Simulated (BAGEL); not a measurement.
**SiH2Cl2 (dichlorosilane (DCS)) at HF/3-21G (density fitting with qzvpp-jkfit)**

What is the electronic atomisation energy of SiH2Cl2 (dichlorosilane (DCS)) at HF/3-21G (density fitting with qzvpp-jkfit)? 

Program for the calculation: BAGEL 1.2.2.

15 further runs of the same task are left out: 2 that didn't finish, 13 set aside as unsound or not needed.

**The experiment to reproduce.**

NIST CCCBDB quotes, for the gas: dipole moment 1.13 D.

The runs below are set against these values where they give the same quantity.

### Step 1. Starting point

The species is SiH2Cl2 (5 atoms), meant as a singlet with charge 0. As SMILES, `Cl[SiH2]Cl`. The coordinates come from a PBE0-D4/def2-TZVP relaxation.

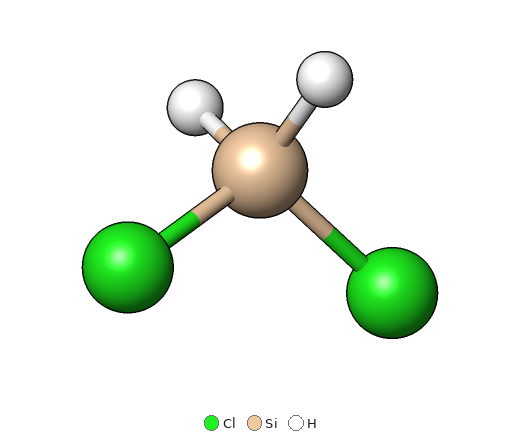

The structure, seen from a chosen angle (chlorine green, silicon light orange, hydrogen white).

### Step 2. The energy at HF/3-21G (density fitting with qzvpp-jkfit)

job.json

```json
{ "bagel": [

{
  "title": "molecule",
  "basis": "3-21g",
  "df_basis": "qzvpp-jkfit",
  "angstrom": "true",
  "geometry": [
    { "atom": "Cl", "xyz": [      -1.036100,      -0.393400,       1.609300 ] },
    { "atom": "Si", "xyz": [       0.136800,      -0.071700,      -0.028900 ] },
    { "atom": "Cl", "xyz": [      -0.799200,       1.196800,      -1.324000 ] },
    { "atom": "H", "xyz": [       0.352000,      -1.362200,      -0.711200 ] },
    { "atom": "H", "xyz": [       1.396500,       0.556600,       0.413400 ] }
  ]
},

{
  "title": "hf"
},

{
  "title": "print",
  "file": "orbitals.molden",
  "orbitals": "true"
}

]}
```

Started as:

```bash
BAGEL_NUM_THREADS=1 BAGEL job.json > job.out
```

Standard output:

```text
* using 1 threads per process

  ===============================================================
  ===============================================================

  *** Geometry ***

  { "atom" : "Cl", "xyz" : [     -1.957945,     -0.743418,      3.041136 ] },
  { "atom" : "Si", "xyz" : [      0.258515,     -0.135493,     -0.054613 ] },
  { "atom" : "Cl", "xyz" : [     -1.510269,      2.261624,     -2.501997 ] },
  { "atom" : "H", "xyz" : [      0.665184,     -2.574185,     -1.343973 ] },
  { "atom" : "H", "xyz" : [      2.639003,      1.051822,      0.781213 ] },

  Number of auxiliary basis functions:      420

  Since a DF basis is specified, we compute 2- and 3-index integrals:
    o Being stored without compression. Storage requirement is 0.006 GB

  Number of basis functions:       43
  Number of electrons      :       50

    * METHOD: MOLECULE                             0.11

  *** RHF ***

  === Nuclear Repulsion ===
   191.9634209879

      * DIIS with orbital gradients will be used.

  === RHF iteration (3-21g) ===
      0      -1203.15464761          0.01112394           0.03
      1      -1203.20761467          0.00400441           0.03
      2      -1203.21328622          0.00060092           0.02
      3      -1203.21347933          0.00008949           0.02
      4      -1203.21348572          0.00002753           0.02
      5      -1203.21348639          0.00000577           0.02
      6      -1203.21348642          0.00000077           0.02
      7      -1203.21348642          0.00000013           0.02
      8      -1203.21348642          0.00000003           0.02
      9      -1203.21348642          0.00000001           0.02
    * SCF iteration converged.

    * Permanent dipole moment:
           (   -0.987564,     0.443321,     0.160696) a.u.

    * METHOD: HF                                   0.33

    * METHOD: PRINT                                0.01

  ===============================================================
```

Wall time 0.56 s (1 thread of Arm Neoverse V1, shared host).

### Step 3. The Cl atom at the same level

hf.json

```json
{ "bagel": [

{
  "title": "molecule",
  "basis": "3-21g",
  "df_basis": "qzvpp-jkfit",
  "angstrom": "true",
  "geometry": [
    { "atom": "Cl", "xyz": [       0.000000,       0.000000,       0.000000 ] }
  ]
},

{
  "title": "uhf",
  "nopen": 1
},

{
  "title": "print",
  "file": "orbitals.molden",
  "orbitals": "true"
}

]}
```

Started as:

```bash
BAGEL_NUM_THREADS=1 BAGEL hf.json > hf.out
```

Standard output:

```text
* using 1 threads per process

  ===============================================================
  ===============================================================

  *** Geometry ***

  { "atom" : "Cl", "xyz" : [      0.000000,      0.000000,      0.000000 ] },

  Number of auxiliary basis functions:      128

  Since a DF basis is specified, we compute 2- and 3-index integrals:
    o Being stored without compression. Storage requirement is 0.000 GB

  Number of basis functions:       13
  Number of electrons      :       17

    * METHOD: MOLECULE                             0.02

  *** Open-shell HF ***

  === Nuclear Repulsion ===
     0.0000000000

      * DIIS with orbital gradients will be used.

  === UHF iteration (3-21g) ===
      0       -457.27445058          0.00939305           0.00
      1       -457.27633333          0.00180507           0.00
      2       -457.27647994          0.00051423           0.00
      3       -457.27650229          0.00009817           0.00
      4       -457.27650422          0.00003124           0.00
      5       -457.27650457          0.00000276           0.00
      6       -457.27650459          0.00000045           0.00
      7       -457.27650459          0.00000018           0.00
      8       -457.27650459          0.00000001           0.00
      9       -457.27650459          0.00000000           0.00
    * SCF iteration converged.

    * S^2 (UHF) is 0.7504

    * Permanent dipole moment:
           (   -0.000000,    -0.000000,    -0.000000) a.u.

    * METHOD: UHF                                  0.03

    * METHOD: PRINT                                0.00

  ===============================================================
```

It took 0.18 s on 1 thread of Arm Neoverse V1, shared host.

### Step 4. The H atom at the same level

hf.json

```json
{ "bagel": [

{
  "title": "molecule",
  "basis": "3-21g",
  "df_basis": "qzvpp-jkfit",
  "angstrom": true,
  "geometry": [
    { "atom": "H", "xyz": [       0.000000,       0.000000,       0.000000 ] }
  ]
},

{
  "title": "uhf",
  "nopen": 1
},

{
  "title": "print",
  "file": "orbitals.molden",
  "orbitals": true
}

]}
```

Started as:

```bash
BAGEL_NUM_THREADS=1 BAGEL hf.json > hf.out
```

Standard output:

```text
* using 1 threads per process

  ===============================================================
  ===============================================================

  *** Geometry ***

  { "atom" : "H", "xyz" : [      0.000000,      0.000000,      0.000000 ] },

  Number of auxiliary basis functions:       18

  Since a DF basis is specified, we compute 2- and 3-index integrals:
    o Being stored without compression. Storage requirement is 0.000 GB

  Number of basis functions:        2
  Number of electrons      :        1

    * METHOD: MOLECULE                             0.01

  *** Open-shell HF ***

  === Nuclear Repulsion ===
     0.0000000000

      * DIIS with orbital gradients will be used.

  === UHF iteration (3-21g) ===
      0         -0.48950371          0.09163385           0.00
      1         -0.49554995          0.02860283           0.00
      2         -0.49613575          0.00890675           0.00
      3         -0.49619861          0.00000000           0.00
    * SCF iteration converged.

    * S^2 (UHF) is 0.7500

    * Permanent dipole moment:
           (    0.000000,     0.000000,     0.000000) a.u.

    * METHOD: UHF                                  0.01

    * METHOD: PRINT                                0.00

  ===============================================================
```

It took 0.14 s on 1 thread of Arm Neoverse V1, shared host.

### Step 5. The Si atom, same level

hf.json

```json
{ "bagel": [

{
  "title": "molecule",
  "basis": "3-21g",
  "df_basis": "qzvpp-jkfit",
  "angstrom": true,
  "geometry": [
    { "atom": "Si", "xyz": [       0.000000,       0.000000,       0.000000 ] }
  ]
},

{ "title": "uhf", "nopen": 2 },

{ "title": "print", "file": "orbitals.molden", "orbitals": true }

]}
```

Run the same way, it converges to -287.34439 Eh (log not shown).

### Step 6. Results

At HF/3-21G (density fitting with qzvpp-jkfit):

```
                     quantity           value
       molecule: total energy  -1203.21349 Eh
      molecule: dipole moment          2.78 D
        molecule: HOMO energy       -12.66 eV
        molecule: LUMO energy         3.01 eV
      molecule: HOMO–LUMO gap        15.67 eV
        Cl atom: total energy   -457.27650 Eh
       Cl atom: dipole moment          0.00 D
                Cl atom: ⟨S²⟩           0.750
         H atom: total energy     -0.49620 Eh
        H atom: dipole moment          0.00 D
                 H atom: ⟨S²⟩           0.750
        Si atom: total energy   -287.34439 Eh
       Si atom: dipole moment          0.00 D
                Si atom: ⟨S²⟩           2.000
electronic atomisation energy        8.808 eV
```

Taking the molecule apart into free atoms costs 8.81 eV (203 kcal/mol), before zero-point energy and without spin-orbit coupling. Hartree–Fock lacks the correlation of the bonding pairs, which as a rule makes this value much too low; in minimal bases other errors can mask that. The basis has no polarisation functions, which makes bonds too weak. At HF/3-21G: The measured dipole moment is 1.13 D (NIST CCCBDB); the computed value is 1.65 D (146 %) too high.
